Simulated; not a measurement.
# BGeH3O2: single points with varied inputs

Aim: run BGeH3O2 under a spread of inputs, and see what each costs and gives.

Method: the settings change from run to run; program: unnamed code, Gaussian basis.

## (1) The molecule

The geometry comes from an earlier relaxation with PBE0-D4 in a triple-zeta def2 set; it is a stationary point, not always the lowest conformer.

SMILES `[OH][GeH]1[BH][O]1`, 7 atoms, charge 0, spin multiplicity 1.

Atoms are counted from 1 here; the program's logs count them from 0.

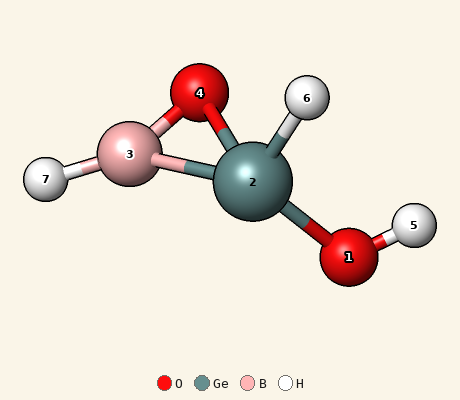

The geometry (oxygen red, germanium teal, boron pink, hydrogen white); atoms are numbered from 1 in the order of the file.

## (2) r2SCAN50/pcseg-2

This run has a point charge of 1.00 e beside it, D3(BJ) dispersion.

in.yaml reads:

```yaml
crystal:
  periodic: [false, false, false]
  atoms:
    - {symbol: O, position_ang: [-1.032902, 0.637421, -1.356364]}
    - {symbol: Ge, position_ang: [0.139805, 0.694859, -0.026596]}
    - {symbol: B, position_ang: [1.175013, -1.036666, 0.324411]}
    - {symbol: O, position_ang: [0.025213, -1.156101, 0.875340]}
    - {symbol: H, position_ang: [-1.920478, 0.889968, -1.089832]}
    - {symbol: H, position_ang: [-0.518100, 1.520508, 1.103370]}
    - {symbol: H, position_ang: [2.192648, -1.617991, 0.123971]}
basis:
  gaussian: {orbitals: pcseg-2, point_charges: [{charge: 1.00, position_ang: [5.080, 0.549, 0.873]}]}
hamiltonian: {xc: {name: r2SCAN50}, dispersion: d3bj}
```

The run is started by

```
> dft run in.yaml --threads 2 --pin off --events-out ev --progress --plain --max-ram 4352MiB
```

Standard output:

```text
Warning: the engine holds no damping parameters fitted to this dispersion correction and functional, so the run takes those fitted to r2scan50 beside the three-body term, which d3bj leaves out (hamiltonian.dispersion, under Limitations)
Functional definition: r2SCAN50
  name "r2SCAN50"
  cite "Bursch, Neugebauer, Ehlert & Grimme, J. Chem. Phys. 156, 134105 (2022) doi:10.1063/5.0086040"
  cite "Furness, Kaplan, Ning, Perdew & Sun, J. Phys. Chem. Lett. 11, 8208 (2020) doi:10.1021/acs.jpclett.0c02405"
  cite "Furness, Kaplan, Ning, Perdew & Sun, J. Phys. Chem. Lett. 11, 9248 (2020) doi:10.1021/acs.jpclett.0c03077"
  parent r2scan
  parameter a = 0.5
  parameter k0 = 0.174
  parameter k1 = 0.065
  parameter a1 = 4.9479
  exchange = (1 - a)*r2scan_x(k0 = k0, k1 = k1, a1 = a1) + a*exact_x
  correlation = r2scan_c
1151 factors; their error is unknown
mean field evaluation 1: about -61327.9354 eV, gradient 6.3e1 eV
mean field evaluation 2: about -61317.7191 eV, gradient 9.6e1 eV
mean field evaluation 4: about -61335.0354 eV, gradient 6.1e0 eV
mean field evaluation 8: about -61335.1004 eV, gradient 4.4e-2 eV
mean field evaluation 16: about -61335.6142 eV, gradient 7.6e-5 eV
mean field -61335.61421816 eV, -2254.0422477450 hartree, gradient 7.6e-5 eV, S^2 0.000000; 0 other end points of the search recorded, 0 dependent functions left out
reference -61335.61422720 eV, -2254.0422480770 hartree; 28, 28 occupied and 147, 147 virtual orbitals, 1151 factors
Total energy: -61335.65342115 eV, -2254.0436884282 hartree
```

Wall time 4.5 s (2 threads of Arm Neoverse V2, shared host); peak memory 0.31 GiB.

## (3) PBEsol/aug-cc-pVTZ

This run has charge -1, multiplicity 2.

in.yaml: that of step 2 with these lines changed.

```diff
@@ -11,3 +11,5 @@
 basis:
-  gaussian: {orbitals: pcseg-2, point_charges: [{charge: 1.00, position_ang: [5.080, 0.549, 0.873]}]}
-hamiltonian: {xc: {name: r2SCAN50}, dispersion: d3bj}
+  gaussian: {orbitals: aug-cc-pVTZ}
+total_charge: -1
+magnetization: {spin_polarized: true, initial_magnetization: 1}
+hamiltonian: {xc: {name: PBEsol}}
```

Same command.

Standard output:

```text
Functional definition: PBEsol
  name "PBEsol"
  cite "Perdew et al., Phys. Rev. Lett. 100, 136406 (2008) doi:10.1103/PhysRevLett.100.136406"
  cite "Perdew, Burke & Ernzerhof, Phys. Rev. Lett. 77, 3865 (1996) doi:10.1103/PhysRevLett.77.3865"
  parent pbesol
  exchange = pbesol_x
  correlation = pbesol_c
1300 factors; their error is unknown
mean field evaluation 1: about -61262.8565 eV, gradient 3.8e1 eV
mean field evaluation 2: about -61195.1977 eV, gradient 1.2e2 eV
mean field evaluation 4: about -61268.4577 eV, gradient 1.7e1 eV
mean field evaluation 8: about -61269.5101 eV, gradient 1.0e0 eV
mean field evaluation 16: about -61269.4991 eV, gradient 3.7e-3 eV
mean field evaluation 32: about -61269.4991 eV, gradient 1.0e-5 eV
mean field evaluation 64: about -61269.0182 eV, gradient 1.7e0 eV
mean field -61269.49914606 eV, -2251.6125636595 hartree, gradient 7.6e-6 eV, S^2 0.750921; 10 other end points of the search recorded, 0 dependent functions left out
reference -61269.49919826 eV, -2251.6125655777 hartree; 29, 28 occupied and 237, 238 virtual orbitals, 1300 factors
Total energy: -61269.49919826 eV, -2251.6125655777 hartree
```

Wall time 43 s (2 threads of Arm Neoverse V2, shared host); peak memory 1.1 GiB.

⟨S²⟩ 0.751.

## (4) HSE06/def2-TZVP

Set apart from the defaults: atoms shaken by 0.03 Å, a point charge of 1.00 e beside it, D4 dispersion.

in.yaml reads:

```yaml
crystal:
  periodic: [false, false, false]
  atoms:
    - {symbol: O, position_ang: [-1.024484, 0.605742, -1.349235]}
    - {symbol: Ge, position_ang: [0.136221, 0.702343, -0.049838]}
    - {symbol: B, position_ang: [1.221448, -0.992087, 0.364807]}
    - {symbol: O, position_ang: [0.103960, -1.141157, 0.899951]}
    - {symbol: H, position_ang: [-1.880017, 0.935803, -1.050967]}
    - {symbol: H, position_ang: [-0.520654, 1.557323, 1.092627]}
    - {symbol: H, position_ang: [2.150946, -1.571675, 0.120861]}
basis:
  gaussian: {orbitals: def2-TZVP, point_charges: [{charge: 1.00, position_ang: [6.326, 0.336, 0.092]}]}
hamiltonian: {xc: {name: HSE06}, dispersion: d4}
output: {forces: true}
```

Same command.

Standard output, cut to the lines that bear on the results:

```text
Functional definition: HSE06
  name "HSE06"
  cite "Heyd, Scuseria & Ernzerhof, J. Chem. Phys. 118, 8207 (2003) doi:10.1063/1.1564060"
  cite "Krukau, Vydrov, Izmaylov & Scuseria, J. Chem. Phys. 125, 224106 (2006) doi:10.1063/1.2404663"
  cite "Heyd & Scuseria, J. Chem. Phys. 120, 7274 (2004) doi:10.1063/1.1668634"
  cite "Ernzerhof & Perdew, J. Chem. Phys. 109, 3313 (1998) doi:10.1063/1.476928"
  cite "Perdew, Burke & Ernzerhof, Phys. Rev. Lett. 77, 3865 (1996) doi:10.1103/PhysRevLett.77.3865"
  parent pbe
[...]
  # The whole range is PBE's own exchange, as in plane waves. The composition of these papers is wPBEh.
[...]
1004 factors; their error is unknown
74 factors; integrals over basis functions are off by at most 3.2e-7 eV
[...]
mean field -61327.46941993 eV, -2253.7429319306 hartree, gradient 2.1e-5 eV, S^2 0.000000; 0 other end points of the search recorded, 0 dependent functions left out
[...]
reference -61327.46945907 eV, -2253.7429333692 hartree; 28, 28 occupied and 131, 131 virtual orbitals, 1004 factors
Total energy: -61327.56474784 eV, -2253.7464351667 hartree
Atom 0 at    -1.024484     0.605742    -1.349235 Å, force    -0.463354     0.055777    -0.206383 eV/Å
Atom 1 at     0.136221     0.702343    -0.049838 Å, force     0.398381     0.340260     0.760639 eV/Å
Atom 2 at     1.221448    -0.992087     0.364807 Å, force    -0.202696     1.037512    -0.623631 eV/Å
Atom 3 at     0.103960    -1.141157     0.899951 Å, force    -1.692720    -0.142056     0.910940 eV/Å
Atom 4 at    -1.880017     0.935803    -1.050967 Å, force    -0.022181    -0.099165    -0.226100 eV/Å
Atom 5 at    -0.520654     1.557323     1.092627 Å, force     0.169828    -0.248187    -0.271401 eV/Å
Atom 6 at     2.150946    -1.571675     0.120861 Å, force     1.825061    -0.938513    -0.334960 eV/Å
Dipole moment:    -0.161379     0.346954     0.060948 e Å
```

It took 3.4 s on 2 threads of Arm Neoverse V2, shared host; peak memory 0.36 GiB.

Largest force 2.079 eV/Å, dipole 1.86 D.

## (5) BHLYP/def2-TZVP

Options: density fitting with cc-pVTZ-jkfit, high accuracy, the search for lower states set to off.

in.yaml reads:

```yaml
crystal:
  periodic: [false, false, false]
  atoms:
    - {symbol: O, position_ang: [-1.032902, 0.637421, -1.356364]}
    - {symbol: Ge, position_ang: [0.139805, 0.694859, -0.026596]}
    - {symbol: B, position_ang: [1.175013, -1.036666, 0.324411]}
    - {symbol: O, position_ang: [0.025213, -1.156101, 0.875340]}
    - {symbol: H, position_ang: [-1.920478, 0.889968, -1.089832]}
    - {symbol: H, position_ang: [-0.518100, 1.520508, 1.103370]}
    - {symbol: H, position_ang: [2.192648, -1.617991, 0.123971]}
basis:
  gaussian: {orbitals: def2-TZVP, fitting: {mean_field: cc-pVTZ-jkfit}}
hamiltonian: {xc: {name: BHLYP}}
accuracy: high
scf: {lower_state_search: off}
output: {forces: true}
```

The command is unchanged.

Standard output, cut to the lines that bear on the results:

```text
Functional definition: BHLYP
  name "BHLYP"
  cite "Becke, J. Chem. Phys. 98, 1372 (1993) doi:10.1063/1.464304"
  cite "Becke, Phys. Rev. A 38, 3098 (1988) doi:10.1103/PhysRevA.38.3098"
  cite "Lee, Yang & Parr, Phys. Rev. B 37, 785 (1988) doi:10.1103/PhysRevB.37.785"
[...]
534 factors; integrals over basis functions are off by at most 7.0e-1 eV
[...]
mean field -61337.30358732 eV, -2254.1043309163 hartree, gradient 4.4e-8 eV, S^2 0.000000; 0 other end points of the search recorded, 0 dependent functions left out
[...]
reference -61337.30361495 eV, -2254.1043319316 hartree; 28, 28 occupied and 131, 131 virtual orbitals, 534 factors
Total energy: -61337.30361495 eV, -2254.1043319316 hartree
Atom 0 at    -1.032902     0.637421    -1.356364 Å, force    -0.271750     0.197286     0.417023 eV/Å
Atom 1 at     0.139805     0.694859    -0.026596 Å, force    -0.343712    -0.055296     0.022780 eV/Å
Atom 2 at     1.175013    -1.036666     0.324411 Å, force    -0.371782    -0.397378     0.360824 eV/Å
Atom 3 at     0.025213    -1.156101     0.875340 Å, force     0.746090     0.284171    -0.473209 eV/Å
Atom 4 at    -1.920478     0.889968    -1.089832 Å, force     0.402240    -0.139495    -0.198334 eV/Å
Atom 5 at    -0.518100     1.520508     1.103370 Å, force     0.081923    -0.054287    -0.165914 eV/Å
Atom 6 at     2.192648    -1.617991     0.123971 Å, force    -0.243008     0.164998     0.036831 eV/Å
Dipole moment:     0.116632     0.328755     0.084779 e Å
Checks for a lower state left out: stability, starts, cluster_reference, orbital_swaps, neighbouring_geometries, increment
```

Wall time 3.2 s (2 threads of Arm Neoverse V2, shared host).

Largest force 0.928 eV/Å, dipole 1.72 D.

## (6) wPBEh/cc-pVTZ

Set apart from the defaults: a point charge of 2.00 e beside it, the search for lower states set to off.

in.yaml: that of step 5 with these lines changed.

```diff
@@ -11,6 +11,4 @@
 basis:
-  gaussian: {orbitals: def2-TZVP, fitting: {mean_field: cc-pVTZ-jkfit}}
-hamiltonian: {xc: {name: BHLYP}}
-accuracy: high
+  gaussian: {orbitals: cc-pVTZ, point_charges: [{charge: 2.00, position_ang: [6.099, 0.593, -0.301]}]}
+hamiltonian: {xc: {name: wPBEh}}
 scf: {lower_state_search: off}
-output: {forces: true}
```

Same command.

Standard output, cut to the lines that bear on the results:

```text
Functional definition: wPBEh
  name "wPBEh"
  cite "Heyd, Scuseria & Ernzerhof, J. Chem. Phys. 118, 8207 (2003) doi:10.1063/1.1564060"
  cite "Krukau, Vydrov, Izmaylov & Scuseria, J. Chem. Phys. 125, 224106 (2006) doi:10.1063/1.2404663"
  cite "Heyd & Scuseria, J. Chem. Phys. 120, 7274 (2004) doi:10.1063/1.1668634"
  cite "Ernzerhof & Perdew, J. Chem. Phys. 109, 3313 (1998) doi:10.1063/1.476928"
  cite "Perdew, Burke & Ernzerhof, Phys. Rev. Lett. 77, 3865 (1996) doi:10.1103/PhysRevLett.77.3865"
  parent pbe
[...]
1140 factors; their error is unknown
91 factors; integrals over basis functions are off by at most 3.7e-7 eV
[...]
mean field -61329.05623972 eV, -2253.8012464822 hartree, gradient 2.7e-6 eV, S^2 0.000000; 0 other end points of the search recorded, 0 dependent functions left out
reference -61329.05627895 eV, -2253.8012479239 hartree; 28, 28 occupied and 147, 147 virtual orbitals, 1140 factors
Total energy: -61329.05627895 eV, -2253.8012479239 hartree
Checks for a lower state left out: stability, starts, cluster_reference, orbital_swaps, neighbouring_geometries, increment
```

Run time: 2.1 s. Hardware: 2 threads of Arm Neoverse V2, shared host; peak memory 0.3 GiB.

## (7) r2SCAN/def2-TZVP

Set apart from the defaults: D3(BJ) dispersion.

in.yaml: that of step 6 with these lines changed.

```diff
@@ -11,4 +11,4 @@
 basis:
-  gaussian: {orbitals: cc-pVTZ, point_charges: [{charge: 2.00, position_ang: [6.099, 0.593, -0.301]}]}
-hamiltonian: {xc: {name: wPBEh}}
-scf: {lower_state_search: off}
+  gaussian: {orbitals: def2-TZVP}
+hamiltonian: {xc: {name: r2SCAN}, dispersion: d3bj}
+output: {forces: true}
```

Launched as before.

Standard output, cut to the lines that bear on the results:

```text
Warning: the engine holds no damping parameters fitted to this dispersion correction and functional, so the run takes those fitted to r2scan beside the three-body term, which d3bj leaves out (hamiltonian.dispersion, under Limitations)
Functional definition: r2SCAN
  name "r2SCAN"
  cite "Furness, Kaplan, Ning, Perdew & Sun, J. Phys. Chem. Lett. 11, 8208 (2020) doi:10.1021/acs.jpclett.0c02405"
  cite "Furness, Kaplan, Ning, Perdew & Sun, J. Phys. Chem. Lett. 11, 9248 (2020) doi:10.1021/acs.jpclett.0c03077"
  parent r2scan
[...]
961 factors; their error is unknown
[...]
mean field -61337.73240970 eV, -2254.1200898483 hartree, gradient 2.3e-5 eV, S^2 0.000000; 0 other end points of the search recorded, 0 dependent functions left out
[...]
reference -61337.73242092 eV, -2254.1200902606 hartree; 28, 28 occupied and 131, 131 virtual orbitals, 961 factors
Total energy: -61337.76170179 eV, -2254.1211663127 hartree
Atom 0 at    -1.032902     0.637421    -1.356364 Å, force     0.080850    -0.099538    -0.124647 eV/Å
Atom 1 at     0.139805     0.694859    -0.026596 Å, force     0.129979     0.174834     0.013871 eV/Å
Atom 2 at     1.175013    -1.036666     0.324411 Å, force     0.211259     0.013977    -0.122129 eV/Å
Atom 3 at     0.025213    -1.156101     0.875340 Å, force    -0.236218    -0.102711     0.150404 eV/Å
Atom 4 at    -1.920478     0.889968    -1.089832 Å, force    -0.144219     0.054264     0.066737 eV/Å
Atom 5 at    -0.518100     1.520508     1.103370 Å, force    -0.023689    -0.041787     0.007348 eV/Å
Atom 6 at     2.192648    -1.617991     0.123971 Å, force    -0.017963     0.000961     0.008415 eV/Å
Dipole moment:     0.052195     0.258583     0.088416 e Å
```

Wall time 4.3 s (2 threads of Arm Neoverse V2, shared host).

Largest force 0.298 eV/Å, dipole 1.34 D.

## (8) RPBE/pcseg-2

Set apart from the defaults: charge -1, multiplicity 2.

in.yaml: that of step 7 with these lines changed.

```diff
@@ -11,4 +11,5 @@
 basis:
-  gaussian: {orbitals: def2-TZVP}
-hamiltonian: {xc: {name: r2SCAN}, dispersion: d3bj}
-output: {forces: true}
+  gaussian: {orbitals: pcseg-2}
+total_charge: -1
+magnetization: {spin_polarized: true, initial_magnetization: 1}
+hamiltonian: {xc: {name: RPBE}}
```

The command is unchanged.

Standard output:

```text
Functional definition: RPBE
  name "RPBE"
  cite "Hammer, Hansen & Nørskov, Phys. Rev. B 59, 7413 (1999) doi:10.1103/PhysRevB.59.7413"
  cite "Perdew, Burke & Ernzerhof, Phys. Rev. Lett. 77, 3865 (1996) doi:10.1103/PhysRevLett.77.3865"
  parameter kappa = 0.804
  parameter beta = 0.06672455060314922
  exchange = rpbe_x(kappa = kappa, mu = beta*pi^2/3)
  correlation = pbe_c(beta = beta)
1014 factors; their error is unknown
mean field evaluation 1: about -61332.1947 eV, gradient 3.7e1 eV
mean field evaluation 2: about -61285.5373 eV, gradient 1.0e2 eV
mean field evaluation 4: about -61337.5146 eV, gradient 1.3e1 eV
mean field evaluation 8: about -61338.2282 eV, gradient 2.2e0 eV
mean field evaluation 16: about -61338.2977 eV, gradient 1.5e-1 eV
mean field evaluation 32: about -61338.2272 eV, gradient 2.3e-1 eV
mean field -61338.24996666 eV, -2254.1391097156 hartree, gradient 7.4e-6 eV, S^2 0.756480; 5 other end points of the search recorded, 0 dependent functions left out
reference -61338.25001589 eV, -2254.1391115250 hartree; 29, 28 occupied and 146, 147 virtual orbitals, 1014 factors
Total energy: -61338.25001589 eV, -2254.1391115250 hartree
```

It took 20 s on 2 threads of Arm Neoverse V2, shared host; peak memory 0.42 GiB.

⟨S²⟩ 0.756.

## (9) PBEsol/aug-pcseg-2

This run has atoms shaken by 0.15 Å, density fitting with cc-pVTZ-jkfit, high accuracy.

in.yaml reads:

```yaml
crystal:
  periodic: [false, false, false]
  atoms:
    - {symbol: O, position_ang: [-1.025631, 0.632859, -1.367543]}
    - {symbol: Ge, position_ang: [0.123995, 0.663528, -0.292742]}
    - {symbol: B, position_ang: [1.191914, -1.040311, 0.590003]}
    - {symbol: O, position_ang: [0.077411, -1.252051, 0.782865]}
    - {symbol: H, position_ang: [-1.973165, 1.092183, -1.268518]}
    - {symbol: H, position_ang: [-0.523605, 1.506259, 1.028761]}
    - {symbol: H, position_ang: [2.216782, -1.671318, 0.318087]}
basis:
  gaussian: {orbitals: aug-pcseg-2, fitting: {mean_field: cc-pVTZ-jkfit}}
hamiltonian: {xc: {name: PBEsol}}
accuracy: high
output: {forces: true}
```

Same command.

Standard output, cut to the lines that bear on the results:

```text
Functional definition: PBEsol
  name "PBEsol"
  cite "Perdew et al., Phys. Rev. Lett. 100, 136406 (2008) doi:10.1103/PhysRevLett.100.136406"
  cite "Perdew, Burke & Ernzerhof, Phys. Rev. Lett. 77, 3865 (1996) doi:10.1103/PhysRevLett.77.3865"
  parent pbesol
[...]
534 factors; integrals over basis functions are off by at most 8.3e-1 eV
[...]
mean field -61268.13967052 eV, -2251.5626038550 hartree, gradient 2.4e-8 eV, S^2 0.000000; 0 other end points of the search recorded, 0 dependent functions left out
[...]
reference -61268.13967712 eV, -2251.5626040975 hartree; 28, 28 occupied and 238, 238 virtual orbitals, 534 factors
Total energy: -61268.13967712 eV, -2251.5626040975 hartree
Atom 0 at    -1.025631     0.632859    -1.367543 Å, force    -8.914263     0.986677    -5.815127 eV/Å
Atom 1 at     0.123995     0.663528    -0.292742 Å, force     6.140266     1.565144     6.888453 eV/Å
Atom 2 at     1.191914    -1.040311     0.590003 Å, force     9.715884     0.615200    -3.318849 eV/Å
Atom 3 at     0.077411    -1.252051     0.782865 Å, force   -10.020652    -1.807455     2.681803 eV/Å
Atom 4 at    -1.973165     1.092183    -1.268518 Å, force     2.898082    -1.515296    -0.096850 eV/Å
Atom 5 at    -0.523605     1.506259     1.028761 Å, force     0.313110    -0.590860    -0.866903 eV/Å
Atom 6 at     2.216782    -1.671318     0.318087 Å, force    -0.132428     0.746589     0.527472 eV/Å
Dipole moment:    -0.077773     0.227883    -0.125496 e Å
```

Wall time 9 s (2 threads of Arm Neoverse V2, shared host); peak memory 0.38 GiB.

Largest force 10.689 eV/Å, dipole 1.30 D.

## (10) r2SCAN/ANO-RCC-VTZP

in.yaml reads:

```yaml
crystal:
  periodic: [false, false, false]
  atoms:
    - {symbol: O, position_ang: [-1.032902, 0.637421, -1.356364]}
    - {symbol: Ge, position_ang: [0.139805, 0.694859, -0.026596]}
    - {symbol: B, position_ang: [1.175013, -1.036666, 0.324411]}
    - {symbol: O, position_ang: [0.025213, -1.156101, 0.875340]}
    - {symbol: H, position_ang: [-1.920478, 0.889968, -1.089832]}
    - {symbol: H, position_ang: [-0.518100, 1.520508, 1.103370]}
    - {symbol: H, position_ang: [2.192648, -1.617991, 0.123971]}
basis:
  gaussian: {orbitals: ANO-RCC-VTZP}
hamiltonian: {xc: {name: r2SCAN}}
output: {forces: true}
```

Launched as before.

Standard output, cut to the lines that bear on the results:

```text
Functional definition: r2SCAN
  name "r2SCAN"
  cite "Furness, Kaplan, Ning, Perdew & Sun, J. Phys. Chem. Lett. 11, 8208 (2020) doi:10.1021/acs.jpclett.0c02405"
  cite "Furness, Kaplan, Ning, Perdew & Sun, J. Phys. Chem. Lett. 11, 9248 (2020) doi:10.1021/acs.jpclett.0c03077"
  parent r2scan
[...]
1316 factors; their error is unknown
[...]
mean field -61934.45176349 eV, -2276.0491216290 hartree, gradient 3.3e-5 eV, S^2 0.000000; 0 other end points of the search recorded, 0 dependent functions left out
[...]
reference -61934.45178705 eV, -2276.0491224947 hartree; 28, 28 occupied and 147, 147 virtual orbitals, 1316 factors
Total energy: -61934.45178705 eV, -2276.0491224947 hartree
Relativity: scalar
Atom 0 at    -1.032902     0.637421    -1.356364 Å, force    -0.026616    -0.083760    -0.104909 eV/Å
Atom 1 at     0.139805     0.694859    -0.026596 Å, force     0.180196     0.369733     0.046838 eV/Å
Atom 2 at     1.175013    -1.036666     0.324411 Å, force     0.014546    -0.035650    -0.034580 eV/Å
Atom 3 at     0.025213    -1.156101     0.875340 Å, force    -0.086125    -0.202914     0.146111 eV/Å
Atom 4 at    -1.920478     0.889968    -1.089832 Å, force    -0.057902     0.029489     0.040030 eV/Å
Atom 5 at    -0.518100     1.520508     1.103370 Å, force     0.014019    -0.132155    -0.087942 eV/Å
Atom 6 at     2.192648    -1.617991     0.123971 Å, force    -0.038118     0.055257    -0.005548 eV/Å
Dipole moment:     0.095304     0.259102     0.103766 e Å
```

It took 9.5 s on 2 threads of Arm Neoverse V2, shared host; peak memory 0.3 GiB.

Largest force 0.414 eV/Å, dipole 1.42 D.

## (11) All runs side by side

| level | charge | multiplicity | geometry | functions | energy (eV) | time |
| --- | --- | --- | --- | --- | --- | --- |
| r2SCAN50/pcseg-2 | 0 | 1 | relaxed, point charge | 175 | -61335.653 | 4.5 s |
| PBEsol/aug-cc-pVTZ | -1 | 2 | relaxed | 266 | -61269.499 | 43 s |
| HSE06/def2-TZVP | 0 | 1 | shaken, point charge | 159 | -61327.565 | 3.4 s |
| BHLYP/def2-TZVP | 0 | 1 | relaxed | 159 | -61337.304 | 3.2 s |
| wPBEh/cc-pVTZ | 0 | 1 | relaxed, point charge | 175 | -61329.056 | 2.1 s |
| r2SCAN/def2-TZVP | 0 | 1 | relaxed | 159 | -61337.762 | 4.3 s |
| RPBE/pcseg-2 | -1 | 2 | relaxed | 175 | -61338.250 | 20 s |
| PBEsol/aug-pcseg-2 | 0 | 1 | shaken | 266 | -61268.140 | 9 s |
| r2SCAN/ANO-RCC-VTZP | 0 | 1 | relaxed | 175 | -61934.452 | 9.5 s |

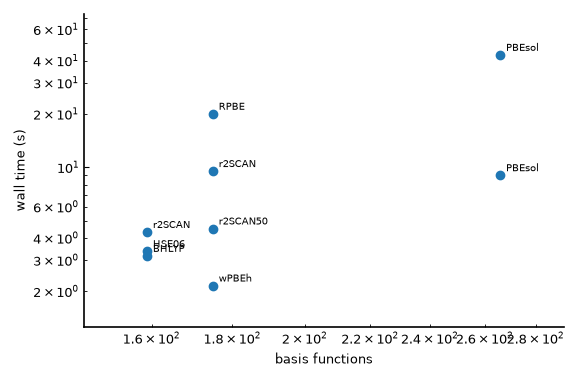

Wall time against the number of basis functions (shared host).

## (12) Results

```
                                         quantity                     value
                                             runs                         9
                                         quickest      wPBEh/cc-pVTZ, 2.1 s
                                          slowest  PBEsol/aug-cc-pVTZ, 43 s
spread of total energies, same state and geometry                  597.1 eV
                  dipole, same state and geometry            1.34 to 1.72 D
```

Run time spans a factor of 20, from wPBEh/cc-pVTZ to PBEsol/aug-cc-pVTZ. The jobs differ in tasks and options as well as level. The totals spread over 597 eV; they can't be compared across methods or bases. Some of these runs are scalar-relativistic and others not, which shifts the totals of all-electron atoms past neon by eV; core potentials, where a basis has them, take the core out of the total altogether. At the PBE0-D4/def2-TZVP geometry and in the same state, runs without warnings or point charges leave forces up to 0.93 eV/Å (BHLYP/def2-TZVP), against 10.7 eV/Å where the atoms were moved. At that geometry and state the dipole changes by 29 % between the lowest and highest value.
